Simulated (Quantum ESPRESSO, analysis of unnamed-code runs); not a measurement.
# NaF (Fm-3m):H_F (+1), modes by finite differences (Quantum ESPRESSO)

Aim: the highest vibrational modes at H_F in NaF (Fm-3m), charge +1, from forces under small displacements. Model: a cell of 54 host atoms with 1 F taken out and 1 H put in.

Main program and level: Quantum ESPRESSO 7.5; Quantum ESPRESSO plane-wave DFT, PBEsol, GBRV 1.5 PBEsol potentials; relaxation and finite-displacement force constants of a defect supercell.

### Step 1. Set-up

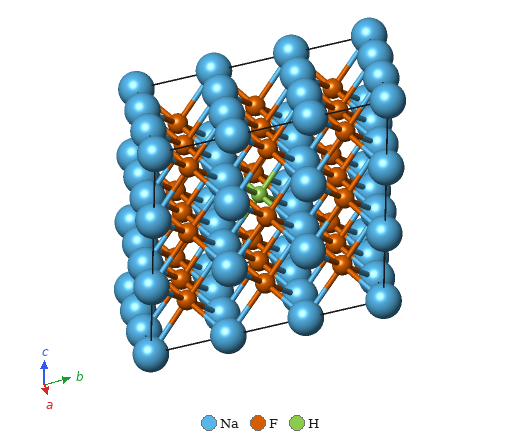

The cell as given, slightly off an axis (sodium blue, fluorine orange, hydrogen green). Bonds to atoms that aren't drawn are left out. Some periodic images of atoms are drawn too.

The cell holds 54 atoms: 27 Na, 26 F and 1 H. Cell: a = 9.853 Å, b = 9.853 Å, c = 9.853 Å, α = 60.0°, β = 60.0°, γ = 60.0°. It derives from NaF. Nearest the centre at fractional (0.500, 0.500, 0.500): H28 at 0.02 Å, Na45 at 2.31 Å, Na33 at 2.31 Å, Na35 at 2.32 Å, Na51 at 2.32 Å, Na29 at 2.32 Å, Na47 at 2.32 Å, F10 at 3.27 Å. The cell carries charge +1.

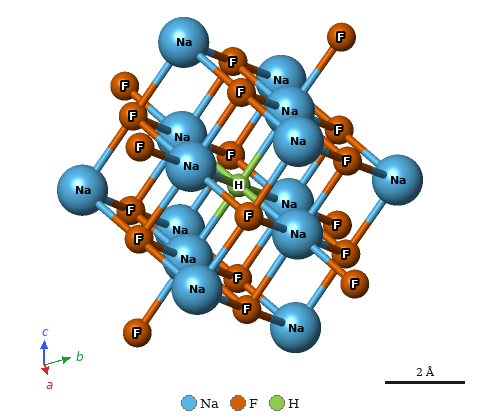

The atoms within 5 Å of the centre.

The host's cell was relaxed beforehand at this level; the supercell's shortest repeat is 9.9 Å, and it is sampled at the zone centre.

### Step 2. Relaxation

Harmonic modes want a structure without forces; the start is slightly displaced and has no symmetry.

File pw.in:

```
&CONTROL
  calculation = 'relax'
  prefix = 'pwscf'
  outdir = './tmp'
  pseudo_dir = './pseudo'
  tprnfor = .true.
  disk_io = 'low'
  nstep = 90
  forc_conv_thr = 0.00047
  etot_conv_thr = 0.0001
/
&SYSTEM
  ibrav = 0
  nat = 54
  ntyp = 3
  ecutwfc = 45
  ecutrho = 360
  nbnd = 221
  occupations = 'smearing'
  smearing = 'fd'
  degauss = 0.00073499
  nspin = 2
  starting_magnetization(1) = 0.0556
  starting_magnetization(2) = 0.0714
  starting_magnetization(3) = 0.5
  tot_magnetization = 1
  tot_charge = 1
  nosym = .true.
/
&ELECTRONS
  conv_thr = 5d-08
  electron_maxstep = 100
  mixing_beta = 0.3
/
&IONS
  ion_dynamics = 'bfgs'
/
ATOMIC_SPECIES
Na    22.9898 na_pbesol_v1.5.uspp.F.UPF
F     18.9984 f_pbesol_v1.4.uspp.F.UPF
H      1.0080 h_pbesol_v1.4.uspp.F.UPF
CELL_PARAMETERS bohr
   0.0000000000   13.1655694862   13.1655694862
  13.1655694862    0.0000000000   13.1655694862
  13.1655694862   13.1655694862    0.0000000000
ATOMIC_POSITIONS bohr
Na    -0.0233122585   -0.0035425450    0.0163227525
F      4.3771690099    4.3367195652    4.3982295294
Na     4.3603610493    4.4200977407   -0.0279959055
F      8.7532767115    8.7954942397    4.3658803351
Na     8.7430579584    8.7813689626    0.0014621930
F     13.2072683086   13.1649351276    4.3828081026
Na     4.4006224539    0.0129313666    4.3864626915
F      8.7838869897    4.3903821291    8.7880134245
Na     8.7912082820    4.4170487673    4.3753958357
F     13.1692186805    8.8061073374    8.7949371725
Na    13.1366337664    8.7310885953    4.4264613045
F     17.5737968762   13.1485472579    8.7564827867
Na     8.7825720625   -0.0227521025    8.7323170012
F     13.1233531905    4.4320740115   13.2437658488
Na    13.1810587475    4.3822724031    8.7896630027
F     17.5627456774    8.7755089727   13.1422143615
Na    17.5646446708    8.8157521918    8.7442591235
F     21.9426510166   13.1525055519   13.1633455818
Na    -0.0268049115    4.3651371155    4.3766332119
F      4.3855604794    8.8100013844    8.8296988570
Na     4.3901470933    8.7683312456    4.4216189707
F      8.7619934774   13.1364345606    8.7523589351
Na     8.8091986043   13.1774182026    4.3945318078
F     13.2036222276   17.5547547163    8.7569515866
Na     4.4057724878    4.4184494764    8.7685055593
F      8.7929325747    8.7763001926   13.1608669464
Na     8.7613014250    8.7736302760    8.7691018275
H     13.1509913195   13.2029062114   13.1503319643
Na    13.1465264689   13.1565129921    8.7787408650
F     17.5439568321   17.5729954714   13.1802624852
Na     8.7664353698    4.3832961623   13.1666621170
F     13.1520976520    8.7662243591   17.5390259740
Na    13.2136312339    8.7927973770   13.1546395466
F     17.5252685312   13.2044141826   17.5677929721
Na    17.5432947074   13.1985805476   13.1267757689
F     21.9031299070   17.5498488805   17.4867196126
Na     0.0110329084    8.7748176674    8.7208016375
F      4.4144745992   13.1899511114   13.1270376323
Na     4.3870112848   13.1833619277    8.7495576118
F      8.8058552765   17.5478898811   13.0845516741
Na     8.8254230798   17.5516058550    8.7572102360
F     13.1230104586   21.9876580339   13.1087578870
Na     4.3837367819    8.7655287079   13.1787769324
F      8.7767849959   13.1571938469   17.5978195216
Na     8.7988738442   13.2322699814   13.1398227653
F     13.1470194519   17.5083046969   17.5758842097
Na    13.1741638029   17.5578508304   13.1801607433
F     17.5909826100   22.0048826979   17.5711898025
Na     8.7994888513    8.7382068803   17.5315809582
F     13.1659798642   13.1688271947   21.9458449465
Na    13.2106506356   13.1717022593   17.5514136291
F     17.5734863964   17.5098983726   21.9429480795
Na    17.5365259255   17.5955981761   17.5366937265
F     21.9429982916   21.9358246259   21.9286891548
K_POINTS gamma
```

Run with:

```sh
OMP_NUM_THREADS=1 mpirun -n 4 pw.x -in pw.in > pw.out
```

What it wrote:

```text
[shortened: banners, details of potentials and solvers, and blank lines are left out]
     gamma-point specific algorithms are used
     one sub-group per band group will be used
     scalapack distributed-memory algorithm (size of sub-group:  2*  2 procs)
     bravais-lattice index     =            0
     lattice parameter (alat)  =      18.6189  a.u.
     unit-cell volume          =    4564.0348 (a.u.)^3
     number of atoms/cell      =           54
     number of atomic types    =            3
     number of electrons       =       425.00 (up: 213.00, down: 212.00)
     number of Kohn-Sham states=          221
     kinetic-energy cutoff     =      45.0000  Ry
     charge density cutoff     =     360.0000  Ry
     scf convergence threshold =      5.0E-08
     mixing beta               =       0.3000
     number of iterations used =            8  plain     mixing
     energy convergence thresh.=      1.0E-04
     force convergence thresh. =      4.7E-04
     Exchange-correlation= SLA  PW   PSX  PSC
                           (   1   4  10   8   0   0   0)
     nstep                     =           90
     crystal axes: (cart. coord. in units of alat)
               a(1) = (   0.000000   0.707107   0.707107 )
               a(2) = (   0.707107   0.000000   0.707107 )
               a(3) = (   0.707107   0.707107   0.000000 )
     PseudoPot. # 1 for Na read from file:
     na_pbesol_v1.5.uspp.F.UPF
     Pseudo is Ultrasoft, Zval =  9.0
[...]
PseudoPot. # 2 for F  read from file:
     f_pbesol_v1.4.uspp.F.UPF
     Pseudo is Ultrasoft, Zval =  7.0
     PseudoPot. # 3 for H  read from file:
     h_pbesol_v1.4.uspp.F.UPF
     Pseudo is Ultrasoft, Zval =  1.0
     atomic species   valence    mass     pseudopotential
     Na                9.00    22.98980     Na( 1.00)
     F                 7.00    18.99840     F ( 1.00)
     H                 1.00     1.00800     H ( 1.00)
     Starting magnetic structure
     atomic species   magnetization
     Na              0.056
     F               0.071
     H               0.500
     No symmetry found
     site n.     atom                  positions (alat units)
         1        Na     tau(   1) = (  -0.0012521  -0.0001903   0.0008767  )
         2        F      tau(   2) = (   0.2350924   0.2329200   0.2362236  )
         3        Na     tau(   3) = (   0.2341897   0.2373981  -0.0015036  )
         4        F      tau(   4) = (   0.4701279   0.4723953   0.2344861  )
[...]
number of k points=     1  Fermi-Dirac smearing, width (Ry)=  0.0007
                       cart. coord. in units 2pi/alat
        k(    1) = (   0.0000000   0.0000000   0.0000000), wk =   1.0000000
     Dense  grid:   263110 G-vectors     FFT dimensions: ( 120, 120, 120)
     Smooth grid:    93111 G-vectors     FFT dimensions: (  80,  80,  80)
     Generating pointlists ...
     new r_m :   0.0952 (alat units)  1.7733 (a.u.) for type    1
     new r_m :   0.0952 (alat units)  1.7733 (a.u.) for type    2
     new r_m :   0.0964 (alat units)  1.7953 (a.u.) for type    3
     starting charge     425.8264, renormalised to     425.0000
     Self-consistent Calculation
     iteration #  1     ecut=    45.00 Ry     beta= 0.30
     total energy              =   -3837.14675752 Ry
     estimated scf accuracy    <       6.71565833 Ry
     total magnetization       =     1.00 Bohr mag/cell
     absolute magnetization    =     3.68 Bohr mag/cell
     iteration #  2     ecut=    45.00 Ry     beta= 0.30
     total energy              =   -3838.10000952 Ry
     estimated scf accuracy    <       0.64668648 Ry
     total magnetization       =     1.00 Bohr mag/cell
[...]
[... 110 further cycles ...]
[...]
iteration #  5     ecut=    45.00 Ry     beta= 0.30
     total energy              =   -3838.29430043 Ry
     estimated scf accuracy    <          2.0E-09 Ry
     total magnetization       =     1.00 Bohr mag/cell
     absolute magnetization    =     1.03 Bohr mag/cell
     iteration #  6     ecut=    45.00 Ry     beta= 0.30
     Magnetic moment per site  (integrated on atomic sphere of radius R)
     atom   1 (R=0.090)  charge=  7.8587  magn=  0.0000
     atom   2 (R=0.090)  charge=  6.7557  magn= -0.0000
     atom   3 (R=0.090)  charge=  7.8492  magn=  0.0001
     atom   4 (R=0.090)  charge=  6.7558  magn= -0.0000
[...]
End of self-consistent calculation
 ------ SPIN UP ------------
          k = 0.0000 0.0000 0.0000 ( 11645 PWs)   bands (ev):
   -46.3960 -46.3946 -46.3943 -46.3937 -46.3927 -46.3920 -46.1506 -46.1485
   -46.1470 -46.1452 -46.1439 -46.1423 -46.1416 -46.1410 -46.1401 -46.1380
   -46.1379 -46.1355 -46.0423 -46.0417 -46.0383 -46.0378 -46.0367 -46.0362
   -46.0360 -46.0333 -45.6487 -19.0228 -19.0216 -19.0189 -18.9940 -18.9926
[...]
------ SPIN DOWN ----------
          k = 0.0000 0.0000 0.0000 ( 11645 PWs)   bands (ev):
   -46.3938 -46.3923 -46.3921 -46.3915 -46.3904 -46.3897 -46.1505 -46.1484
   -46.1469 -46.1450 -46.1437 -46.1422 -46.1415 -46.1409 -46.1400 -46.1379
   -46.1378 -46.1354 -46.0423 -46.0417 -46.0383 -46.0379 -46.0368 -46.0362
   -46.0360 -46.0334 -45.6486 -19.0173 -19.0160 -19.0134 -18.9910 -18.9896
[...]
the spin up/dw Fermi energies are     2.7352    0.9769 ev
!    total energy              =   -3838.29430049 Ry
     estimated scf accuracy    <          4.0E-10 Ry
     smearing contrib. (-TS)   =      -0.00000000 Ry
     internal energy E=F+TS    =   -3838.29430049 Ry
     The total energy is F=E-TS. E is the sum of the following terms:
     one-electron contribution =   -2387.13928095 Ry
     hartree contribution      =    1366.54096017 Ry
     xc contribution           =    -624.05913050 Ry
     ewald contribution        =   -2193.63684922 Ry
     total magnetization       =     1.00 Bohr mag/cell
     absolute magnetization    =     1.03 Bohr mag/cell
     convergence has been achieved in   6 iterations
     Forces acting on atoms (cartesian axes, Ry/au):
     atom    1 type  1   force =     0.00004319    0.00018521   -0.00015536
     atom    2 type  2   force =    -0.00004776   -0.00014492    0.00024838
     atom    3 type  1   force =    -0.00029861   -0.00039385    0.00002015
     atom    4 type  2   force =     0.00015293    0.00009684   -0.00011807
[...]
Total force =     0.003653     Total SCF correction =     0.000121
     Energy error            =      6.4E-05 Ry
     Gradient error          =      7.9E-04 Ry/Bohr
     number of scf cycles    =  14
     number of bfgs steps    =  13
     energy             old  =   -3838.2942369122 Ry
     energy             new  =   -3838.2943004920 Ry
     CASE: energy            _new < energy            _old
     new trust radius        =       0.0060387895 bohr
     new conv_thr            =       0.0000000005 Ry
ATOMIC_POSITIONS (bohr)
Na              -0.0009835873        0.0048801521       -0.0025432667
F                4.3867192338        4.3871907427        4.3752114596
Na               4.3850066660        4.3941479738       -0.0068747760
F                8.7780210479        8.7828166699        4.3784440407
[...]
Generating pointlists ...
     Self-consistent Calculation
     iteration #  1     ecut=    45.00 Ry     beta= 0.30
     total energy              =   -3838.29435388 Ry
     estimated scf accuracy    <       0.00002468 Ry
     total magnetization       =     1.00 Bohr mag/cell
     absolute magnetization    =     1.03 Bohr mag/cell
     iteration #  2     ecut=    45.00 Ry     beta= 0.30
     total energy              =   -3838.29435231 Ry
     estimated scf accuracy    <       0.00000678 Ry
     total magnetization       =     1.00 Bohr mag/cell
[...]
iteration #  6     ecut=    45.00 Ry     beta= 0.30
     total energy              =   -3838.29435463 Ry
     estimated scf accuracy    <          8.3E-10 Ry
     total magnetization       =     1.00 Bohr mag/cell
     absolute magnetization    =     1.03 Bohr mag/cell
     iteration #  7     ecut=    45.00 Ry     beta= 0.30
     Magnetic moment per site  (integrated on atomic sphere of radius R)
     atom   1 (R=0.090)  charge=  7.8587  magn=  0.0000
     atom   2 (R=0.090)  charge=  6.7557  magn= -0.0000
     atom   3 (R=0.090)  charge=  7.8493  magn=  0.0001
     atom   4 (R=0.090)  charge=  6.7558  magn= -0.0000
[...]
End of self-consistent calculation
 ------ SPIN UP ------------
          k = 0.0000 0.0000 0.0000 ( 11645 PWs)   bands (ev):
   -46.4034 -46.4019 -46.4011 -46.4001 -46.3993 -46.3968 -46.1469 -46.1440
   -46.1434 -46.1420 -46.1416 -46.1413 -46.1410 -46.1399 -46.1393 -46.1380
   -46.1374 -46.1370 -46.0366 -46.0364 -46.0328 -46.0327 -46.0322 -46.0318
   -46.0308 -46.0302 -45.6591 -19.0215 -19.0214 -19.0206 -18.9980 -18.9975
[...]
------ SPIN DOWN ----------
          k = 0.0000 0.0000 0.0000 ( 11645 PWs)   bands (ev):
   -46.4011 -46.3996 -46.3989 -46.3979 -46.3971 -46.3945 -46.1467 -46.1439
   -46.1433 -46.1418 -46.1414 -46.1412 -46.1409 -46.1398 -46.1392 -46.1379
   -46.1373 -46.1369 -46.0366 -46.0364 -46.0328 -46.0327 -46.0322 -46.0319
   -46.0309 -46.0302 -45.6591 -19.0160 -19.0159 -19.0151 -18.9952 -18.9947
[...]
the spin up/dw Fermi energies are     2.7410    0.9823 ev
!    total energy              =   -3838.29435469 Ry
     estimated scf accuracy    <          7.7E-11 Ry
     smearing contrib. (-TS)   =      -0.00000000 Ry
     internal energy E=F+TS    =   -3838.29435469 Ry
     The total energy is F=E-TS. E is the sum of the following terms:
     one-electron contribution =   -2387.73971259 Ry
     hartree contribution      =    1366.84357673 Ry
     xc contribution           =    -624.06013797 Ry
     ewald contribution        =   -2193.33808086 Ry
     total magnetization       =     1.00 Bohr mag/cell
     absolute magnetization    =     1.03 Bohr mag/cell
     convergence has been achieved in   7 iterations
     Forces acting on atoms (cartesian axes, Ry/au):
     atom    1 type  1   force =     0.00006317    0.00012637   -0.00015972
     atom    2 type  2   force =    -0.00013977   -0.00011209    0.00004103
     atom    3 type  1   force =    -0.00010331   -0.00022025    0.00000485
     atom    4 type  2   force =     0.00028144    0.00014317   -0.00020980
[...]
Total force =     0.001949     Total SCF correction =     0.000081
     Energy error            =      5.4E-05 Ry
     Gradient error          =      4.4E-04 Ry/Bohr
     bfgs converged in  15 scf cycles and  14 bfgs steps
     (criteria: energy <  1.0E-04 Ry, force <  4.7E-04 Ry/Bohr)
     End of BFGS Geometry Optimization
     Final energy             =   -3838.2943546940 Ry
Begin final coordinates
ATOMIC_POSITIONS (bohr)
Na              -0.0009835873        0.0048801521       -0.0025432667
F                4.3867192338        4.3871907427        4.3752114596
Na               4.3850066660        4.3941479738       -0.0068747760
F                8.7780210479        8.7828166699        4.3784440407
[...]
End final coordinates
   JOB DONE.
```

Run time: 12 min. Hardware: 4 MPI ranks of Arm Neoverse V1, shared host; peak memory 1.5 GiB.

The steps of the relaxation:

| step | energy less that of the first step (eV) |
| --- | --- |
| 0 | 0.0000 |
| 1 | -0.1503 |
| 2 | -0.3123 |
| 3 | -0.5248 |
| 4 | -0.7338 |
| 5 | -0.8244 |
| 6 | -0.8392 |
| 7 | -0.8532 |
| 8 | -0.8702 |
| 9 | -0.8859 |
| 10 | -0.8903 |
| 11 | -0.8909 |
| 12 | -0.8915 |
| 13 | -0.8924 |
| 14 | -0.8931 |

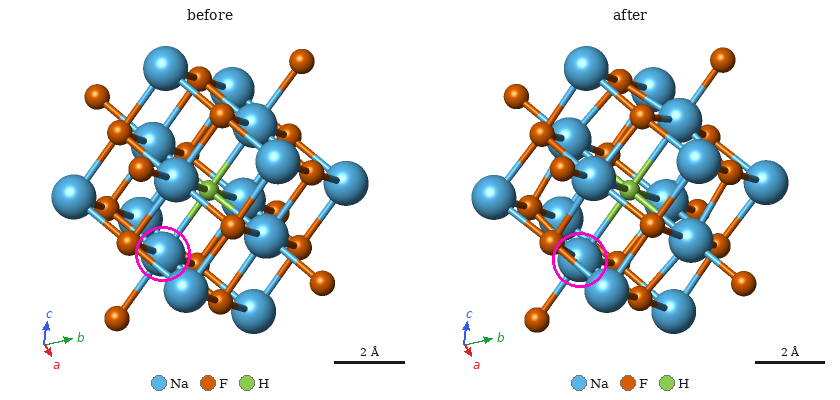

Before and after: the atoms that start within 5 Å of the centre. Na45, which moves most, is ringed if it is among them.

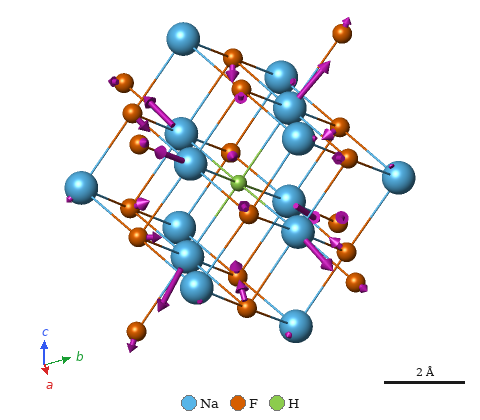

Displacements in the relaxation near the centre, exaggerated; the longest in the cell stands for 0.21 Å.

The atoms that moved most (Å):

| atom | dx | dy | dz | length |
| --- | --- | --- | --- | --- |
| Na45 | -0.205 | -0.030 | 0.007 | 0.207 |
| Na33 | -0.023 | -0.199 | 0.005 | 0.200 |
| Na35 | 0.199 | -0.012 | 0.017 | 0.200 |
| Na29 | 0.014 | 0.004 | -0.199 | 0.199 |
| Na47 | -0.004 | 0.198 | -0.012 | 0.198 |
| Na51 | -0.022 | -0.001 | 0.194 | 0.195 |
| F44 | 0.051 | 0.006 | -0.078 | 0.094 |
| F22 | 0.058 | 0.017 | 0.054 | 0.080 |

First to last step the energy falls by 0.893 eV; the largest move, 0.21 Å, is that of Na45.

[end of part 1 of 2]

[Logs are printed without paths, hosts, clocks, repeated set-up lines and the standing remarks that a program may print on its own settings, such as how far it seeks lower states.]

[Hosts, paths, dates, database ids (printed as entryN), source tags and the programs' standing remarks are cut or masked in the printed files.]
